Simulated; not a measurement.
# Ta: 7 runs along one coordinate

System: Ta (Fm-3m, 1 atom in the cell).
Method: Kohn-Sham DFT of a periodic cell, PBEsol, all-electron LAPW, scalar-relativistic, no spin polarisation.

The 7 runs differ only in the geometry, by an even scaling of the cell at fixed fractional positions. The structure derives from an entry of the Crystallography Open Database.

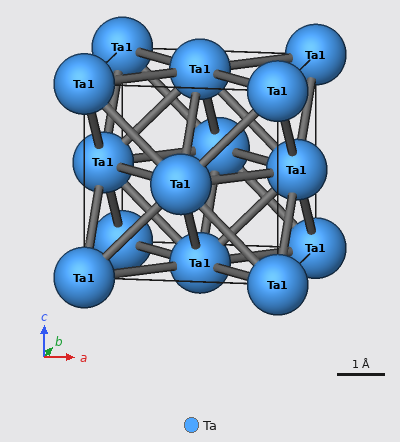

Figure 1. The structure of run 4 (ball-and-stick view of the cell 4 times as large as that of the calculation, set on its symmetry axes, seen slightly off an axis; atoms are numbered from 1 in the order of the input). An atom can appear more than once, as a periodic image.

### Input of run 4
```yaml
crystal:
  lattice:
    - [0.0, 2.11, 2.11]
    - [2.11, 0.0, 2.11]
    - [2.11, 2.11, 0.0]
  atoms:
    - { symbol: Ta, position: [0.0, 0.0, 0.0] }
kpoints:
  mp_grid: { grid: [11, 11, 11] }
scf:
  occupations: { method: fermi_dirac, width: 0.05 }
hamiltonian:
  xc: pbesol
  pseudopotentials: { kind: all_electron, lapw: { basis_error: 0.0005 } }
output:
  forces: true
  stress: true
  eigenvalues: true
```

Command:
```bash
dft run input.yaml --threads 1 --pin off --max-ram 3072MiB --backend cpu --events-out ev --progress --plain --runs-dir out
```

Lattice vectors (Å) and fractional positions of run 4:
```
   0.000000    2.110000    2.110000
   2.110000    0.000000    2.110000
   2.110000    2.110000    0.000000
Ta  0.000000  0.000000  0.000000
```

Run 6 differs from it as follows:
```diff
-    - [0.0, 2.11, 2.11]
-    - [2.11, 0.0, 2.11]
-    - [2.11, 2.11, 0.0]
+    - [0.0, 2.1377663421, 2.1377663421]
+    - [2.1377663421, 0.0, 2.1377663421]
+    - [2.1377663421, 2.1377663421, 0.0]
```

### Results, with one run withheld

```csv
run,volume per atom (Å³),"free energy per atom, from the lowest run given (meV)",pressure (GPa)
1,17.661,10.68,6.67
2,18.036,0.34,2.22
3,18.412,0.00,−1.86
4,18.788,8.80,−5.59
5,19.164,25.97,−8.99
6,19.539,?,?
7,19.915,82.50,−14.92
```

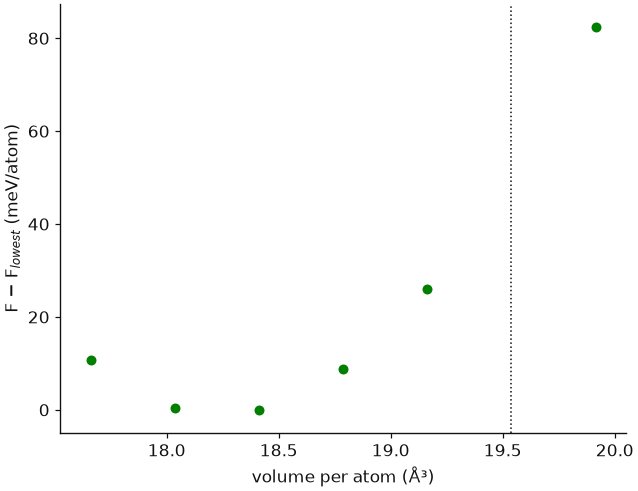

Figure 2. Free energy per atom of the runs given; the dotted line marks run 6.

What should run 6 give?

A cubic polynomial in V^(−2/3) (the Birch–Murnaghan form), fitted to the 6 runs given, misses them by at most 0.01 meV per atom. With x = V^(−2/3) − 0.14225 Å⁻², it reads F = 4.2666 − 5091.6 x + 1.2285e+06 x² − 2.5582e+06 x³ (meV per atom). At run 6 it gives 50.71 meV per atom, and the run itself gives 50.76. The slope of the fit gives a pressure −dF/dV of −12.10 GPa there, and the run prints −12.10 GPa. The fit has its minimum at 18.236 Å³ per atom, where V d²F/dV² gives 197 GPa: the bulk modulus at this level, since symmetry fixes the shape and the positions.

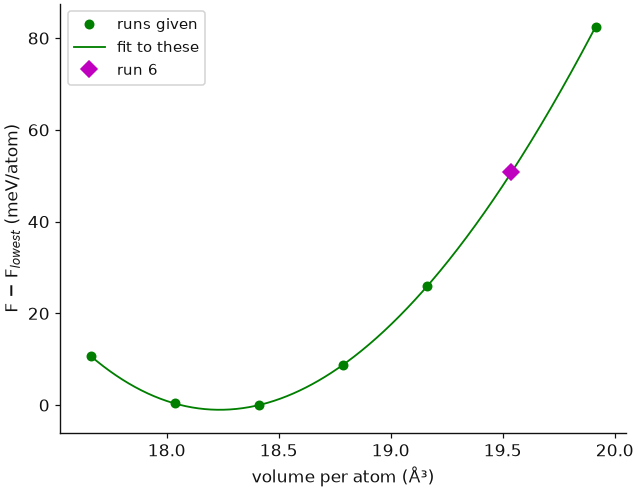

Figure 3. The fit and the withheld run.

### Output, shortened to warnings, some set-up lines, iterations and results (run 6)
```
Basis set: ecut = 244.86961857078717 eV, 169 PW (Γ), exchange–correlation at level 2
Symmetry: 48 space group operations
k-points: 56 of 1331
Initial density: superposition of atomic densities (chi_scale 0.1, normalization cell)
[...]
SCF iter   1: F=—  HF=-424443.250416 eV  |F-HF|=—  |Δ(HF+E_count)|=         —  Δρ=2.73e-2  dr2=8.85e-2  ethr=2.38e-4  ⟨swp⟩=3.0  Hψ=8117  notcnv=0
SCF iter   2: F=—  HF=-424443.077746 eV  |F-HF|=—  |Δ(HF+E_count)|=   1.73e-1  Δρ=1.44e-2  dr2=2.88e-2  ethr=2.38e-4  ⟨swp⟩=2.0  Hψ=4045  notcnv=0
SCF iter   3: F=—  HF=-424443.061164 eV  |F-HF|=—  |Δ(HF+E_count)|=   1.66e-2  Δρ=9.30e-3  dr2=1.35e-2  ethr=7.77e-5  ⟨swp⟩=2.0  Hψ=3805  notcnv=0
SCF iter   4: F=—  HF=-424443.055523 eV  |F-HF|=—  |Δ(HF+E_count)|=         —  Δρ=5.22e-3  dr2=4.90e-3  ethr=3.65e-5  ⟨swp⟩=2.0  Hψ=3798  notcnv=0
SCF iter   5: F=—  HF=-424443.055687 eV  |F-HF|=—  |Δ(HF+E_count)|=   1.64e-4  Δρ=1.44e-3  dr2=4.73e-4  ethr=1.28e-6  ⟨swp⟩=2.0  Hψ=6322  notcnv=0
SCF iter   6: F=—  HF=-424443.055729 eV  |F-HF|=—  |Δ(HF+E_count)|=   4.20e-5  Δρ=3.88e-4  dr2=2.90e-5  ethr=1.28e-6  ⟨swp⟩=2.0  Hψ=3805  notcnv=0
SCF iter   7: F=—  HF=-424443.055727 eV  |F-HF|=—  |Δ(HF+E_count)|=   1.84e-6  Δρ=9.68e-5  dr2=2.04e-6  ethr=7.84e-8  ⟨swp⟩=2.0  Hψ=3807  notcnv=0
SCF iter   8: F=-424443.055727 eV  HF=-424443.055727 eV  |F-HF|=3.91e-8  |Δ(HF+E_count)|=   4.29e-7  Δρ=2.17e-5  dr2=9.20e-8  ethr=5.50e-9  ⟨swp⟩=2.0  Hψ=3807  notcnv=0
SCF 1 converged in 8 iterations: F = -424443.055727 eV  dr2 = 9.20e-8
SCF converged after 8 iterations
Free energy (F): -424443.055727 eV
Harris-Foulkes:  -424443.055727 eV  (|F-HF|=3.91e-8)
Internal energy: -424443.043819 eV  (E = F + TS)
E sigma→0 (E₀):  -424443.049773 eV
Entropy (-TS):   -0.011908 eV (-11.908 meV/atom)
Fermi energy:    22.863241 eV
--- Per-component energies (eV) ---
  E_band       = -1941.406076
  E_kinetic    = 473748.736090
  E_xc         = -8495.177583
  E_electrostatic = -889696.602325  (all electrons and nuclei)
  E_smearing   = -0.011908  (= −TS)
  E_closure    = 0.000000  (closes the sum)
  E_atoms      = -424432.909506  (free atoms, spherical and without spin; not in F)
  Σ components = -424443.055727   (vs F -424443.055727, Δ=0.00e0)
  Basis errors (estimates in eV, not in F): energy 1.1e-4 per atom: plane waves 9.2e-5 (4.7e-5 summed), levels above the bands 1.8e-94, relativity 1.8e-8, radial functions 1.7e-5, core shells 2.5e-7; eigenvalues (radial functions only) 6.6e-7; not estimated: angular momenta, meshes, grids; target …
--- Forces (eV/Å), atoms counted from 1 ---
  atom   1  Ta     0.00000000     0.00000000     0.00000000
  max |Σ_I F_I| component: 9.04e-32 eV/Å
--- Stress (GPa, compression-positive) ---
      -12.096311       0.000000       0.000000
        0.000000     -12.096311      -0.000000
        0.000000      -0.000000     -12.096311
  P = ⅓ Tr σ = -12.0963 GPa (-120.963 kbar)
```

Notes: Spin–orbit coupling is left out, which matters for Ta.

Time and hardware: 7 timed runs behind this (PBEsol single point) took 5.8 to 6.4 s of wall time each (median 5.8 s), on one thread of Arm Neoverse V2. The hosts were shared, so the times are rough. The program was a development build.
